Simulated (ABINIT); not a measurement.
# InP (F-43m): G0W0 in ABINIT against the exchange cutoff

How does the gap of InP (F-43m) converge in the exchange cutoff?

Main program and level: ABINIT 10.8.3; PBE and many-body steps on it, plane waves.

The database entry behind the starting cell differs from later determinations by our own check (0.1 to 0.3 % short, probably kX units), so it need not match the best structure at ambient conditions.

### 1. Set-up

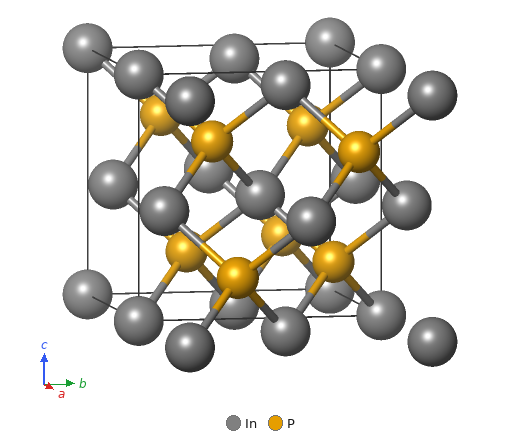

Start, viewed slightly off an axis; indium grey, phosphorus orange. 2×1×1 cells are drawn. This picture shows the conventional cell, with its axes. Bonds to atoms that aren't drawn are left out. Some periodic images of atoms are drawn too.

The cell and positions come from the Crystallography Open Database and are kept as given unless a step says otherwise.

### 2. Screening, 4×4×4 mesh, 90 bands, screening to 163.3 eV

This step: ABINIT 10.8.3; RPA screening on PBE, plane waves, norm-conserving pseudopotentials.

The RPA dielectric matrix is built and inverted for each q.

run.abi reads:

```
acell 3*1.0 Angstrom
rprim 
  -0.000000000000 2.930500000000 2.930500000000
  2.930500000000 -0.000000000000 2.930500000000
  2.930500000000 2.930500000000 -0.000000000000
ntypat 2
znucl 49 15
natom 2
typat 1 2
xred 
  0.000000000000 0.000000000000 0.000000000000
  0.250000000000 0.250000000000 0.250000000000
pp_dirpath "pseudos"
pseudos "In.upf, P.upf"
ecut 31
ngkpt 4 4 4
nshiftk 1
shiftk 0 0 0
kptopt 1
chksymbreak 0
istwfk *1
occopt 1
irdwfk 1
optdriver 3
nband 90
ecuteps 6
inclvkb 2
awtr 1
symchi 1
indata_prefix "in"
outdata_prefix "out"
tmpdata_prefix "tmp"
```

On the command line:

```
$ OMP_NUM_THREADS=1 mpirun -n 4 abinit run.abi > log
```

Log:

```text
.Version 10.8.3 of ABINIT. v10.8.2 released Aug 2026.

 Symmetries : space group F-4 3 m (#216); Bravais cF (face-center cubic)
[... echo of the input left out ...]
== DATASET  1 ==================================================================
-   mpi_nproc: 4, omp_nthreads: 1 (-1 if OMP is not activated)

--- !DatasetInfo
iteration_state: {dtset: 1, }
dimensions: {natom: 2, nkpt: 8, mband: 90, nsppol: 1, nspinor: 1, nspden: 1, mpw: 2826, }
cutoff_energies: {ecut:  31.0, pawecutdg:  -1.0, }
electrons: {nelect:   1.80000000E+01, charge:   0.00000000E+00, occopt:   1.00000000E+00, tsmear:   1.00000000E-02, }

 SCREENING: Calculation of the susceptibility and dielectric matrices

 Based on a program developped by R.W. Godby, V. Olevano, G. Onida, and L. Reining.
 Incorporated in ABINIT by V. Olevano, G.-M. Rignanese, and M. Torrent.
.Using double precision arithmetic ; gwpc =  8

[... cell and pseudopotentials left out ...]
--------------------------------------------------------------------------------

 ==== K-mesh for the wavefunctions ====
 Number of points in the irreducible wedge :     8
[... list of points left out ...]
 Together with 24 symmetry operations and time-reversal symmetry
 yields    64 points in the full Brillouin Zone.

 ==== Q-mesh for the screening function ====
 Number of points in the irreducible wedge :     8
[... list of points left out ...]
 Together with 24 symmetry operations and time-reversal symmetry
 yields    64 points in the full Brillouin Zone.

 setmesh: FFT mesh size selected  =    30x   30x   30
          total number of points  =        27000

 vcoul_init : cutoff-mode = AUXILIARY_FUNCTION
 q-points for optical limit:   1
     1)      0.000010    0.000020    0.000030

- screening: taking advantage of time-reversal symmetry
- Maximum band index for partially occupied states nbvw = 9
- Remaining bands to be divided among processors   nbcw = 81
- Number of bands treated by each node ~20

 Number of electrons calculated from density =   18.0000; Expected =   18.0000
 average of density, n =  0.052993
 r_s =    1.6516
 omega_plasma =   22.2058 [eV]

 calculating chi0 at frequencies [eV] :
  1    0.000000E+00    0.000000E+00
  2    0.000000E+00    2.220578E+01

--------------------------------------------------------------------------------
  q-point number  1        q = ( 0.000000, 0.000000, 0.000000) [r.l.u.]
--------------------------------------------------------------------------------
[... chi0 elements left out ...]
 For q-point:  0.000010 0.000020 0.000030
  dielectric constant =  42.7770
  dielectric constant without local fields =  45.2027

  Average fulfillment of the sum rule on Im[epsilon] for q-point    1 :     78.60  [%]
[... wings left out ...]
  q-point number  2        q = ( 0.250000, 0.000000, 0.000000) [r.l.u.]
--------------------------------------------------------------------------------
[... chi0 elements left out ...]
  Average fulfillment of the sum rule on Im[epsilon] for q-point    2 :    102.85  [%]

 [... 6 further q-points ...]
```

Run time: 23 s. Hardware: 4 MPI ranks of Arm Neoverse V1, shared host; peak memory 0.74 GiB; 90 s of CPU time.

Numbers from this step:

| Property | Result |
| --- | --- |
| ε∞ with local fields, on this mesh, along the program's q direction | 42.78 |
| the same without local fields | 45.20 |
| plasma frequency | 22.21 eV |
| plane waves in the screening matrix | 259 |

Local fields lower ε∞ by 5 %. On a Γ-centred mesh this coarse the value itself is usually too large, while a short band sum pulls it down.

### 3. 3.1 Ha

This step: G0W0 on PBE, plane waves, norm-conserving pseudopotentials.

Edit run.abi of step 2 so:

```diff
@@ -23,8 +23,15 @@
 irdwfk 1
-optdriver 3
+optdriver 4
 nband 90
+gwcalctyp 0
+ecutsigx 3.1
+symsigma 1
+nkptgw 1
+kptgw 
+  0.0000000000 0.0000000000 0.0000000000
+bdgw 
+  7 13
 ecuteps 6
-inclvkb 2
-awtr 1
-symchi 1
+irdscr 1
+ppmodel 1
 indata_prefix "in"
```

Log:

```text
.Version 10.8.3 of ABINIT. v10.8.2 released Aug 2026.

 Symmetries : space group F-4 3 m (#216); Bravais cF (face-center cubic)
[... echo of the input left out ...]
== DATASET  1 ==================================================================
-   mpi_nproc: 4, omp_nthreads: 1 (-1 if OMP is not activated)

--- !DatasetInfo
iteration_state: {dtset: 1, }
dimensions: {natom: 2, nkpt: 8, mband: 90, nsppol: 1, nspinor: 1, nspden: 1, mpw: 2826, }
cutoff_energies: {ecut:  31.0, pawecutdg:  -1.0, }
electrons: {nelect:   1.80000000E+01, charge:   0.00000000E+00, occopt:   1.00000000E+00, tsmear:   1.00000000E-02, }

 SIGMA: Calculation of the GW corrections

 Based on a program developped by R.W. Godby, V. Olevano, G. Onida, and L. Reining.
 Incorporated in ABINIT by V. Olevano, G.-M. Rignanese, and M. Torrent.
.Using double precision arithmetic ; gwpc =  8

[... cell and pseudopotentials left out ...]
--------------------------------------------------------------------------------

 ==== K-mesh for the wavefunctions ====
 Number of points in the irreducible wedge :     8
[... list of points left out ...]
 Together with 24 symmetry operations and time-reversal symmetry
 yields    64 points in the full Brillouin Zone.

 ==== Q-mesh for screening function ====
 Number of points in the irreducible wedge :     8
[... list of points left out ...]
 Together with 24 symmetry operations and time-reversal symmetry
 yields    64 points in the full Brillouin Zone.

 vcoul_init : cutoff-mode = AUXILIARY_FUNCTION
 q-points for optical limit:   1
     1)      0.000010    0.000020    0.000030
 setmesh: FFT mesh size selected  =    25x   25x   25
          total number of points  =        15625

 Number of electrons calculated from density =   18.0000; Expected =   18.0000
 average of density, n =  0.052993
 r_s =    1.6516
 omega_plasma =   22.2058 [eV]

 === KS Band Gaps ===
  >>>> For spin  1
   Minimum direct gap =   0.7094 [eV], located at k-point      :   0.0000  0.0000  0.0000
   Fundamental gap    =   0.7094 [eV], Top of valence bands at :   0.0000  0.0000  0.0000
                                       Bottom of conduction at :   0.0000  0.0000  0.0000
 SIGMA fundamental parameters:
 PLASMON POLE MODEL  1
 number of plane-waves for SigmaX                   89
 number of plane-waves for SigmaC and W             89
 number of plane-waves for wavefunctions          2741
 number of bands                                    90
 number of independent spin polarizations            1
 number of spinorial components                      1
 number of k-points in IBZ                           8
 number of q-points in IBZ                           8
 number of symmetry operations                      24
 number of k-points in BZ                           64
 number of q-points in BZ                           64
 number of frequencies for dSigma/dE                 9
 frequency step for dSigma/dE [eV]                0.25
 number of omega for Sigma on real axis              0
 max omega for Sigma on real axis  [eV]           0.00
 zcut for avoiding poles [eV]                     0.10

 EPSILON^-1 parameters (SCR file):
 dimension of the eps^-1 matrix on file            259
 dimension of the eps^-1 matrix used                89
 number of plane-waves for wavefunctions          2741
 number of bands                                    90
 number of q-points in IBZ                           8
 number of frequencies                               2
 number of real frequencies                          1
 number of imag frequencies                          1

 matrix elements of self-energy operator (all in [eV])

 Perturbative Calculation

--- !SelfEnergy_ee
iteration_state: {dtset: 1, }
kpoint     : [   0.000,    0.000,    0.000, ]
spin       : 1
KS_gap     :    0.709
QP_gap     :    1.042
Delta_QP_KS:    0.332
data: !SigmaeeData |
     Band     E0 <VxcDFT>   SigX SigC(E0)      Z dSigC/dE  Sig(E)    E-E0       E
        7   4.474 -12.528 -13.800   1.420   0.775  -0.290 -12.413   0.115   4.589
        8   4.474 -12.528 -13.800   1.420   0.775  -0.290 -12.413   0.115   4.589
        9   4.474 -12.528 -13.800   1.420   0.775  -0.290 -12.413   0.115   4.589
       10   5.183 -11.291  -7.059  -3.664   0.788  -0.269 -10.843   0.448   5.631
       11   8.562 -10.216  -6.093  -3.919   0.790  -0.266 -10.055   0.161   8.723
       12   8.562 -10.216  -6.093  -3.919   0.790  -0.266 -10.055   0.161   8.723
       13   8.562 -10.216  -6.093  -3.919   0.790  -0.266 -10.055   0.161   8.723

== END DATASET(S) ==============================================================
================================================================================

 -outvars: echo values of variables after computation  --------
           etotal      0.0000000000E+00
            nband          90
             nkpt           8
          spgroup         216
 [... the other variables as echoed above ...]

 Calculation completed.
```

The job ended after 3.2 s (4 MPI ranks; peak memory 0.49 GiB; 12 s of CPU time).

This step gave:

```yaml
g0w0_gap_on_the_points_computed: 1.042 eV
starting_gap_on_the_mesh: 0.7094 eV
k_of_the_valence_top: 0, 0, 0
k_of_the_conduction_bottom: 0, 0, 0
z_at_the_valence_top: 0.775
z_at_the_conduction_bottom: 0.788
least_direct_g0w0_gap_on_the_computed_points: 1.042 eV
```

### 4. 6.2 Ha

Edit run.abi of step 3 so:

```diff
@@ -26,3 +26,3 @@
 gwcalctyp 0
-ecutsigx 3.1
+ecutsigx 6.2
 symsigma 1
```

Log:

```text
.Version 10.8.3 of ABINIT. v10.8.2 released Aug 2026.

 Symmetries : space group F-4 3 m (#216); Bravais cF (face-center cubic)
[... echo of the input left out ...]
== DATASET  1 ==================================================================
-   mpi_nproc: 4, omp_nthreads: 1 (-1 if OMP is not activated)

--- !DatasetInfo
iteration_state: {dtset: 1, }
dimensions: {natom: 2, nkpt: 8, mband: 90, nsppol: 1, nspinor: 1, nspden: 1, mpw: 2826, }
cutoff_energies: {ecut:  31.0, pawecutdg:  -1.0, }
electrons: {nelect:   1.80000000E+01, charge:   0.00000000E+00, occopt:   1.00000000E+00, tsmear:   1.00000000E-02, }

 SIGMA: Calculation of the GW corrections

 Based on a program developped by R.W. Godby, V. Olevano, G. Onida, and L. Reining.
 Incorporated in ABINIT by V. Olevano, G.-M. Rignanese, and M. Torrent.
.Using double precision arithmetic ; gwpc =  8

[... cell and pseudopotentials left out ...]
--------------------------------------------------------------------------------

 ==== K-mesh for the wavefunctions ====
 Number of points in the irreducible wedge :     8
[... list of points left out ...]
 Together with 24 symmetry operations and time-reversal symmetry
 yields    64 points in the full Brillouin Zone.

 ==== Q-mesh for screening function ====
 Number of points in the irreducible wedge :     8
[... list of points left out ...]
 Together with 24 symmetry operations and time-reversal symmetry
 yields    64 points in the full Brillouin Zone.

 vcoul_init : cutoff-mode = AUXILIARY_FUNCTION
 q-points for optical limit:   1
     1)      0.000010    0.000020    0.000030
 setmesh: FFT mesh size selected  =    30x   30x   30
          total number of points  =        27000

 Number of electrons calculated from density =   18.0000; Expected =   18.0000
[...]
number of q-points in BZ                           64
 number of frequencies for dSigma/dE                 9
 frequency step for dSigma/dE [eV]                0.25
 number of omega for Sigma on real axis              0
 max omega for Sigma on real axis  [eV]           0.00
 zcut for avoiding poles [eV]                     0.10

 EPSILON^-1 parameters (SCR file):
 dimension of the eps^-1 matrix on file            259
 dimension of the eps^-1 matrix used               259
 number of plane-waves for wavefunctions          2741
 number of bands                                    90
 number of q-points in IBZ                           8
 number of frequencies                               2
 number of real frequencies                          1
 number of imag frequencies                          1

 matrix elements of self-energy operator (all in [eV])

 Perturbative Calculation

--- !SelfEnergy_ee
iteration_state: {dtset: 1, }
kpoint     : [   0.000,    0.000,    0.000, ]
spin       : 1
KS_gap     :    0.709
QP_gap     :    0.915
Delta_QP_KS:    0.206
data: !SigmaeeData |
     Band     E0 <VxcDFT>   SigX SigC(E0)      Z dSigC/dE  Sig(E)    E-E0       E
        7   4.474 -12.528 -14.040   1.307   0.772  -0.295 -12.687  -0.158   4.315
        8   4.474 -12.528 -14.040   1.307   0.772  -0.295 -12.687  -0.158   4.315
        9   4.474 -12.528 -14.040   1.307   0.772  -0.295 -12.687  -0.158   4.315
       10   5.183 -11.291  -7.449  -3.781   0.786  -0.273 -11.243   0.048   5.231
       11   8.562 -10.216  -6.316  -3.927   0.789  -0.267 -10.237  -0.021   8.541
       12   8.562 -10.216  -6.316  -3.927   0.789  -0.267 -10.237  -0.021   8.541
       13   8.562 -10.216  -6.316  -3.927   0.789  -0.267 -10.237  -0.021   8.541

== END DATASET(S) ==============================================================
================================================================================

 -outvars: echo values of variables after computation  --------
           etotal      0.0000000000E+00
            nband          90
             nkpt           8
          spgroup         216
 [... the other variables as echoed above ...]

 Calculation completed.
```

Wall time 6.9 s (4 MPI ranks); peak memory 0.72 GiB.

Numbers from this step:

```
G0W0 gap on the points computed              : 0.9160 eV
starting gap on the mesh                     : 0.7094 eV
k of the valence top                         : 0, 0, 0
k of the conduction bottom                   : 0, 0, 0
Z at the valence top                         : 0.772
Z at the conduction bottom                   : 0.786
least direct G0W0 gap on the computed points : 0.9160 eV
```

### 5. 12.4 Ha

The self-energy is evaluated for the states that the input lists, and the levels follow from it, in one-shot runs by the linearised quasiparticle equation.

Edit run.abi of step 4 so:

```diff
@@ -26,3 +26,3 @@
 gwcalctyp 0
-ecutsigx 6.2
+ecutsigx 12.4
 symsigma 1
```

Log:

```text
.Version 10.8.3 of ABINIT. v10.8.2 released Aug 2026.

 Symmetries : space group F-4 3 m (#216); Bravais cF (face-center cubic)
[... echo of the input left out ...]
== DATASET  1 ==================================================================
-   mpi_nproc: 4, omp_nthreads: 1 (-1 if OMP is not activated)

--- !DatasetInfo
iteration_state: {dtset: 1, }
dimensions: {natom: 2, nkpt: 8, mband: 90, nsppol: 1, nspinor: 1, nspden: 1, mpw: 2826, }
cutoff_energies: {ecut:  31.0, pawecutdg:  -1.0, }
[...]
11   8.562 -10.216  -6.362  -3.927   0.789  -0.267 -10.273  -0.057   8.504
       12   8.562 -10.216  -6.362  -3.927   0.789  -0.267 -10.273  -0.057   8.504
       13   8.562 -10.216  -6.362  -3.927   0.789  -0.267 -10.273  -0.057   8.504

== END DATASET(S) ==============================================================
================================================================================

 -outvars: echo values of variables after computation  --------
           etotal      0.0000000000E+00
            nband          90
             nkpt           8
          spgroup         216
 [... the other variables as echoed above ...]

 Calculation completed.
```

It took 7 s on 4 MPI ranks; peak memory 0.72 GiB.

This step gave:

```
G0W0 gap on the points computed              : 0.9580 eV
starting gap on the mesh                     : 0.7094 eV
k of the valence top                         : 0, 0, 0
k of the conduction bottom                   : 0, 0, 0
least direct G0W0 gap on the computed points : 0.9580 eV
```

The gap on the mesh goes from 0.71 eV to 0.96 eV, a correction of +0.25 eV.

(Continued in part 2 of 2.)

[Paths, hosts, dates, memory and timing lines, banners, echoed tables and standing remarks are left out of the program output.]

[Logs are printed without paths, hosts, clocks, repeated set-up lines and the standing remarks that a program may print on its own settings, such as how far it seeks lower states.]

[Runs of the session that timed out or met a known fault of the program may be left out.]

[Hosts, paths, dates, database ids (printed as entryN), source tags and the programs' standing remarks are cut or masked in the printed files.]

[G0W0 gaps are taken among the corrected bands and points alone; a level outside them can change the order at an edge.]

[Where the unnamed code stands beside ABINIT at settings called matched, ABINIT's density can come from a denser mesh and the files from another edition; pairs whose starting gaps differed by over 0.03 eV were left out, so agreement reads better than it is.]
